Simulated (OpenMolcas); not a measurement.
**Run report: V³⁺, multiconfigurational calculation**

V³⁺, among 6 point charges of −0.98 e at 1.68 Å, octahedron (Oh), whose field is part of the energies. Computed at this level: state-averaged CASSCF, active space 2 electrons in the shell 3d, basis ANO-RCC-VDZP, DKH2 scalar Hamiltonian, spin-orbit coupling by RASSI with atomic mean-field integrals (OpenMolcas).

Input file:
```
&GATEWAY
Coord
1

V 0.0 0.0 0.0
Basis=ANO-RCC-VDZP
Group=XYZ
NoMove
AngMom=0.0 0.0 0.0
AMFI
XField
3 Angstrom 0
1.680000 0.000000 0.000000 -0.980000
0.000000 1.680000 0.000000 -0.980000
0.000000 0.000000 1.680000 -0.980000
&SEWARD
&RASSCF
FileOrb=start.orb
Symmetry=1
Spin=3
nActEl=2 0 0
Inactive=3 6
Ras2=5 0
CIRoot=10 10 1
SDav=10
CIMx=300
Iter=120 100
PrWF=0.3
OrbListing=Nothing
MaxOrb=0
>>> COPY $Project.JobIph JOB001
&RASSCF
FileOrb=start.orb
Symmetry=1
Spin=1
nActEl=2 0 0
Inactive=3 6
Ras2=5 0
CIRoot=15 15 1
SDav=15
CIMx=300
Iter=120 100
PrWF=0.3
OrbListing=Nothing
MaxOrb=0
>>> COPY $Project.JobIph JOB002
&RASSI
NrOfJobIphs=2 10 15
1 2 3 4 5 6 7 8 9 10
1 2 3 4 5 6 7 8 9 10 11 12 13 14 15
IphNames
JOB001
JOB002
EJob
SpinOrbit
DIPRint=1.0
SOCoupling=1000.0
Subsets=2
Property=9
'ANGMOM' 1 'ANGMOM' 2 'ANGMOM' 3 'MLTPL  1' 1 'MLTPL  1' 2 'MLTPL  1' 3
'AMFI' 1 'AMFI' 2 'AMFI' 3
SOProperty=3
'ANGMOM' 1 'ANGMOM' 2 'ANGMOM' 3
```

The file start.orb holds starting orbitals from an earlier step. A driver script formed the levels outside the program, from RASSI's spin-orbit matrix and the active-space energies, averaged over the components of each term or state.

Hardware: 1 thread of Arm Neoverse V1, 24 GiB of memory available, shared host.

Launched with:
```bash
OMP_NUM_THREADS=1 MOLCAS_MEM=1689 MOLCAS_PROJECT=a pymolcas a.inp > a.log  # once for each step of the input, in one work folder
```

The program's output (extracts):
```
--- SEWARD ---
Basis set label: V.ANO-RCC...5S4P2D1F.

      Electronic valence basis set:
      ------------------
      Associated Effective Charge  23.000000 au
      Associated Actual Charge     23.000000 au
      Nuclear Model: Point charge

      Shell  nPrim  nBasis  Cartesian Spherical Contaminant
         s      21       5        X
         p      15       4        X
         d      10       2                 X
         f       6       1                 X
                  Relativistic Douglas-Kroll-Hess integrals:
                    - DKH order of Hamiltonian: 2
                    - DKH order of Properties : 0
                  Atomic mean-field integrals
--- RASSCF ---
Wave function specifications:
      -----------------------------

      Number of closed shell electrons          18
      Number of electrons in active shells       2
      Max number of holes in RAS1 space          0
      Max nr of electrons in RAS3 space          0
      Number of inactive orbitals                9
      Number of active orbitals                  5
      Number of secondary orbitals              20
      Spin quantum number                      1.0
      State symmetry                             1
Orbital specifications:
      -----------------------

      Symmetry species                           1   2
                                                ag  au
      Frozen orbitals                            0   0
      Inactive orbitals                          3   6
      Active orbitals                            5   0
      RAS1 orbitals                              0   0
      RAS2 orbitals                              5   0
      RAS3 orbitals                              0   0
      Secondary orbitals                         7  13
      Deleted orbitals                           0   0
      Number of basis functions                 15  19
      Number of CSFs                            10
      Number of root(s) required                10
      Iter CI   SX   CI       RASSCF       Energy    max ROT     max BLB   max BLB  Level Ln srch  Step   QN
          iter iter root      energy       change     param      element    value   shift minimum  type update
 Nr of preliminary CI iterations:   1
        1   1    5    0  -951.76720721    0.00E+00  -2.01E-01*   6  12 2 -3.27E-01*  0.48   0.00    SX    NO
        2   1    5    0  -951.91280645   -1.46E-01*  2.92E-02    6  12 2  7.34E-02*  0.63   0.00    SX    NO
        3   1    5    0  -951.91703953   -4.23E-03* -1.22E-02    4  10 2  1.56E-02*  0.63   0.00    SX    NO
        4   1    5    0  -951.91749810   -4.59E-04* -3.91E-03    4  10 2  5.78E-03*  0.64   0.00    SX    NO
        5   1    4    0  -951.91755354   -5.54E-05*  2.09E-03    4  10 2  1.95E-03*  0.64   1.54    LS   YES
        6   1    4    0  -951.91756130   -7.76E-06* -1.62E-04    5   8 2 -2.70E-04*  0.64   1.01    QN   YES
        7   1    4    0  -951.91756142   -1.20E-07* -7.68E-05    6   9 2 -9.09E-05   0.64   1.48    LS   YES
        8   1    3    0  -951.91756143   -1.39E-08*  2.03E-05    2  11 2 -3.14E-05   0.64   1.00    QN   YES
        9   1    3    0  -951.91756143   -6.71E-10  -1.58E-06    3   9 1  4.09E-06   0.64   1.03    QN   YES
      Convergence after  9 iterations
       10   1    3    0  -951.91756143   -1.23E-11  -1.58E-06    3   9 1  8.32E-07   0.64   1.03    QN   YES
      Natural orbitals and occupation numbers for root  1
      sym 1:   0.933588   0.933588   0.066412   0.066412   0.000000
      Natural orbitals and occupation numbers for root  2
      sym 1:   0.933689   0.066311   0.000000   0.933689   0.066311
      Natural orbitals and occupation numbers for root  3
      sym 1:   0.891575   0.108425   0.000000   0.891575   0.108425
::    RASSCF root number  1 Total energy:   -951.95823051
::    RASSCF root number  2 Total energy:   -951.95823051
::    RASSCF root number  3 Total energy:   -951.95823051
::    RASSCF root number  4 Total energy:   -951.93410535
::    RASSCF root number  5 Total energy:   -951.93410535
::    RASSCF root number  6 Total energy:   -951.93410535
::    RASSCF root number  7 Total energy:   -951.90519642
::    RASSCF root number  8 Total energy:   -951.86447011
::    RASSCF root number  9 Total energy:   -951.86447011
::    RASSCF root number 10 Total energy:   -951.86447011
--- RASSCF ---
Wave function specifications:
      -----------------------------

      Number of closed shell electrons          18
      Number of electrons in active shells       2
      Max number of holes in RAS1 space          0
      Max nr of electrons in RAS3 space          0
      Number of inactive orbitals                9
      Number of active orbitals                  5
      Number of secondary orbitals              20
      Spin quantum number                      0.0
      State symmetry                             1
Orbital specifications:
      -----------------------

      Symmetry species                           1   2
                                                ag  au
      Frozen orbitals                            0   0
      Inactive orbitals                          3   6
      Active orbitals                            5   0
      RAS1 orbitals                              0   0
      RAS2 orbitals                              5   0
      RAS3 orbitals                              0   0
      Secondary orbitals                         7  13
      Deleted orbitals                           0   0
      Number of basis functions                 15  19
      Number of CSFs                            15
      Number of root(s) required                15
      Iter CI   SX   CI       RASSCF       Energy    max ROT     max BLB   max BLB  Level Ln srch  Step   QN
          iter iter root      energy       change     param      element    value   shift minimum  type update
 Nr of preliminary CI iterations:   1
        1   1    3    0  -951.84579612    0.00E+00  -1.41E-02    7  14 1 -6.75E-03*  0.64   0.00    SX    NO
        2   1    5    0  -951.84644531   -6.49E-04*  3.66E-03    4  10 2 -6.30E-03*  0.63   0.00    SX    NO
        3   1    4    0  -951.84651522   -6.99E-05* -1.43E-03    4  10 2 -2.08E-03*  0.63   0.00    SX    NO
        4   1    4    0  -951.84652486   -9.64E-06*  5.37E-04    4  10 2 -7.72E-04*  0.63   0.00    SX    NO
        5   1    4    0  -951.84652621   -1.35E-06* -3.21E-04    4  10 2 -2.83E-04*  0.63   1.60    LS   YES
        6   1    3    0  -951.84652643   -2.20E-07* -7.90E-06    4   7 2  1.91E-05   0.63   1.00    QN   YES
        7   1    3    0  -951.84652643   -4.55E-10  -4.06E-06    4   7 2  5.72E-06   0.63   1.44    QN   YES
      Convergence after  7 iterations
        8   1    3    0  -951.84652643   -4.82E-11  -4.06E-06    3   9 1 -1.08E-07   0.63   1.44    QN   YES
      Natural orbitals and occupation numbers for root  1
      sym 1:   0.000967   0.725434   0.227688   0.937204   0.108706
      Natural orbitals and occupation numbers for root  2
      sym 1:   0.791281   0.174858   0.199794   0.834041   0.000026
      Natural orbitals and occupation numbers for root  3
      sym 1:   0.831390   0.842347   0.000002   0.160086   0.166174
::    RASSCF root number  1 Total energy:   -951.89160020
::    RASSCF root number  2 Total energy:   -951.89160020
::    RASSCF root number  3 Total energy:   -951.89160020
::    RASSCF root number  4 Total energy:   -951.88805062
::    RASSCF root number  5 Total energy:   -951.88805062
::    RASSCF root number  6 Total energy:   -951.84981833
::    RASSCF root number  7 Total energy:   -951.84981833
::    RASSCF root number  8 Total energy:   -951.84981833
::    RASSCF root number  9 Total energy:   -951.83969602
::    RASSCF root number 10 Total energy:   -951.83854356
::    RASSCF root number 11 Total energy:   -951.83854356
::    RASSCF root number 12 Total energy:   -951.83854356
::    RASSCF root number 13 Total energy:   -951.82216450
::    RASSCF root number 14 Total energy:   -951.82216450
::    RASSCF root number 15 Total energy:   -951.69788390
--- RASSI ---
SPIN-FREE ENERGIES:
  (Shifted by EMIN (a.u.) =       -951.9582305054)

 SF State       Relative EMIN(au)   Rel lowest level(eV)    D:o, cm**(-1)      L_eff

     1             0.0000000000        0.0000000000              0.0000         3.0
     2             0.0000000000        0.0000000000              0.0000         3.0
     3             0.0000000000        0.0000000000              0.0000         3.0
     4             0.0241251546        0.6564789002           5294.8594         3.0
     5             0.0241251546        0.6564789002           5294.8594         3.0
     6             0.0241251546        0.6564789002           5294.8594         3.0
     7             0.0530340897        1.4431310999          11639.6373         3.0
    11             0.0666303100        1.8131030998          14623.6627         2.4
    12             0.0666303100        1.8131030998          14623.6627         2.4
    13             0.0666303100        1.8131030998          14623.6627         2.4
    14             0.0701798903        1.9096921005          15402.7055         2.7
    15             0.0701798903        1.9096921005          15402.7055         2.7
    10             0.0937603969        2.5513503753          20578.0286         1.1
     8             0.0937603969        2.5513503753          20578.0286         1.1
     9             0.0937603969        2.5513503753          20578.0286         1.1
    16             0.1084121776        2.9500456372          23793.7227         3.8
    17             0.1084121776        2.9500456372          23793.7227         3.8
    18             0.1084121776        2.9500456372          23793.7227         3.8
    19             0.1185344880        3.2254877368          26015.3131         3.9
    20             0.1196869485        3.2568477836          26268.2489         4.0
    21             0.1196869485        3.2568477836          26268.2489         4.0
    22             0.1196869485        3.2568477836          26268.2489         4.0
    23             0.1360660055        3.7025446317          29863.0364         3.5
    24             0.1360660055        3.7025446317          29863.0364         3.5
    25             0.2603466055        7.0843920395          57139.4753         0.7
     Dipole printing threshold changed to   1.00000000E+00
Eigenvalues of complex Hamiltonian:
   -----------------------------------
  (Shifted by EMIN (a.u.) =       -951.9582305054)

 SO State       Relative EMIN(au)   Rel lowest level(eV)    D:o, cm**(-1)     J-value

     1            -0.0008253537        0.0000000000              0.0000         2.3
     2            -0.0008253537        0.0000000000              0.0000         2.0
     3            -0.0007509413        0.0020248638             16.3316         2.2
     4            -0.0007509413        0.0020248638             16.3316         2.2
     5            -0.0007509413        0.0020248638             16.3316         2.1
     6             0.0006595600        0.0404065609            325.9009         3.1
     7             0.0006595600        0.0404065609            325.9009         3.1
     8             0.0006595600        0.0404065609            325.9009         2.2
     9             0.0013935274        0.0603788309            486.9881         3.2
    10             0.0236521512        0.6660668400           5372.1914         2.4
    11             0.0238245500        0.6707580515           5410.0285         2.4
    12             0.0238245500        0.6707580515           5410.0285         2.5
    13             0.0238245500        0.6707580515           5410.0285         2.4
    14             0.0243946965        0.6862725272           5535.1612         2.5
    15             0.0243946965        0.6862725272           5535.1612         2.8
    16             0.0243946965        0.6862725272           5535.1612         2.8
    17             0.0244528416        0.6878547347           5547.9226         2.6
    18             0.0244528416        0.6878547347           5547.9226         3.0
    19             0.0530758938        1.4667276648          11829.9564         2.6
    20             0.0530758938        1.4667276648          11829.9564         2.8
    21             0.0530758938        1.4667276648          11829.9564         2.6
    22             0.0666322957        1.8356161538          14805.2427         1.9
    23             0.0666322957        1.8356161538          14805.2427         2.0
    24             0.0666322957        1.8356161538          14805.2427         1.7
    25             0.0701271478        1.9307159231          15572.2741         2.3
    26             0.0701271478        1.9307159231          15572.2741         2.1
    27             0.0927932676        2.5474924649          20546.9124         0.2
    28             0.0932957227        2.5611649633          20657.1885         1.0
    29             0.0932957227        2.5611649633          20657.1885         0.7
    30             0.0932957227        2.5611649633          20657.1885         0.7
    31             0.0942621970        2.5874640702          20869.3051         1.0
    32             0.0942621970        2.5874640702          20869.3051         1.8
    33             0.0942621970        2.5874640702          20869.3051         1.8
    34             0.0942838931        2.5880544508          20874.0669         1.4
    35             0.0942838931        2.5880544508          20874.0669         1.7
    36             0.1084451301        2.9734013399          23982.0992         3.2
    37             0.1084451301        2.9734013399          23982.0992         2.9
    38             0.1084451301        2.9734013399          23982.0992         2.9
    39             0.1185494100        3.2483528021          26199.7322         3.1
    40             0.1196955242        3.2795401598          26451.2753         1.6
    41             0.1196955242        3.2795401598          26451.2753         3.8
Weights of the five most important spin-orbit-free states for each spin-orbit state.

 SO State  Total energy (au)           Spin-free states, spin, and weights
 -------------------------------------------------------------------------------------------------------
    1        -0.000825       3 1.0  0.6622    1 1.0  0.1669    2 1.0  0.1665    6 1.0  0.0021    5 1.0  0.0021
    2        -0.000825       2 1.0  0.4973    1 1.0  0.4968    4 1.0  0.0028    3 1.0  0.0015    5 1.0  0.0007
    3        -0.000751       1 1.0  0.5046    3 1.0  0.4237    2 1.0  0.0700    4 1.0  0.0007    6 1.0  0.0005
    4        -0.000751       3 1.0  0.4983    2 1.0  0.4956    1 1.0  0.0044    4 1.0  0.0007    5 1.0  0.0004
    5        -0.000751       1 1.0  0.4893    2 1.0  0.4327    3 1.0  0.0763    6 1.0  0.0007    5 1.0  0.0007
    6         0.000660       3 1.0  0.4990    2 1.0  0.2919    1 1.0  0.2075    4 1.0  0.0008    5 1.0  0.0004
    7         0.000660       3 1.0  0.4990    1 1.0  0.2919    2 1.0  0.2074    4 1.0  0.0008    6 1.0  0.0004
    8         0.000660       2 1.0  0.4991    1 1.0  0.4990    6 1.0  0.0008    5 1.0  0.0008    3 1.0  0.0004
    9         0.001394       2 1.0  0.3333    3 1.0  0.3333    1 1.0  0.3333   19 0.0  0.0001    9 1.0  0.0000
   10         0.023652       4 1.0  0.3333    5 1.0  0.3333    6 1.0  0.3333    7 1.0  0.0000    2 1.0  0.0000
   11         0.023825       4 1.0  0.4974    6 1.0  0.4941    5 1.0  0.0040    7 1.0  0.0023    3 1.0  0.0008
   12         0.023825       6 1.0  0.4977    5 1.0  0.4974    7 1.0  0.0023    1 1.0  0.0008    2 1.0  0.0008
```

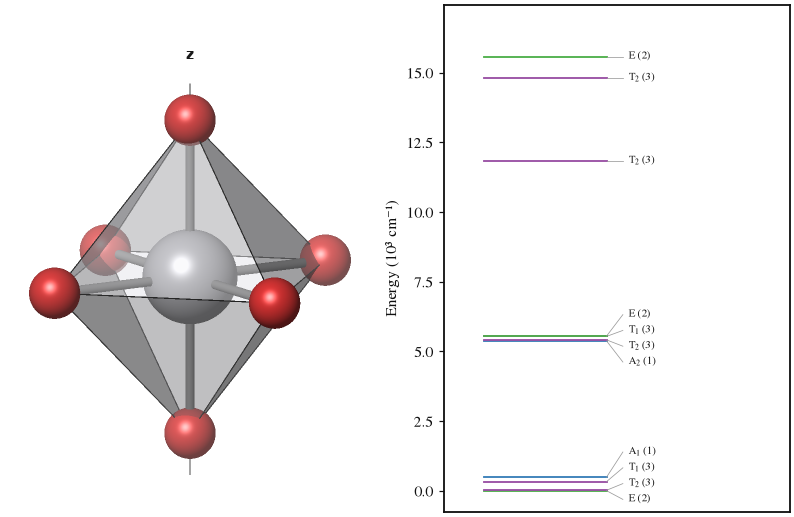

**Figure 1.** V³⁺ (3d²) among 6 point charges of −0.98 e at 1.68 Å, arranged as: octahedron (Oh), with its levels. Labels give the representation in O, Td, D4 or D3 as the site allows (double group for half-integer spin) where it could be assigned and, in brackets, the degeneracy; spin-free states, where drawn, share the zero of the spin-orbit levels. The ground level is E, doubly degenerate, 100 % from states of spin multiplicity 3. Its principal g values are all close to zero. The next level lies at 16 cm⁻¹ (T₂).

Key numbers:

- outcome: converged
- energy of the lowest spin-free term: −951.95823 hartree
- energy of the lowest spin-orbit level: −951.95906 hartree
- largest spread among components of a term: 0.0 cm⁻¹
- wall time: 5.1 s
- peak memory: 0.35 GiB

Remarks:

Without dynamic correlation the splittings between terms come out too large, often by 20 to 50 %. Limits: point charges lack covalency, field too small at true ligand charges.
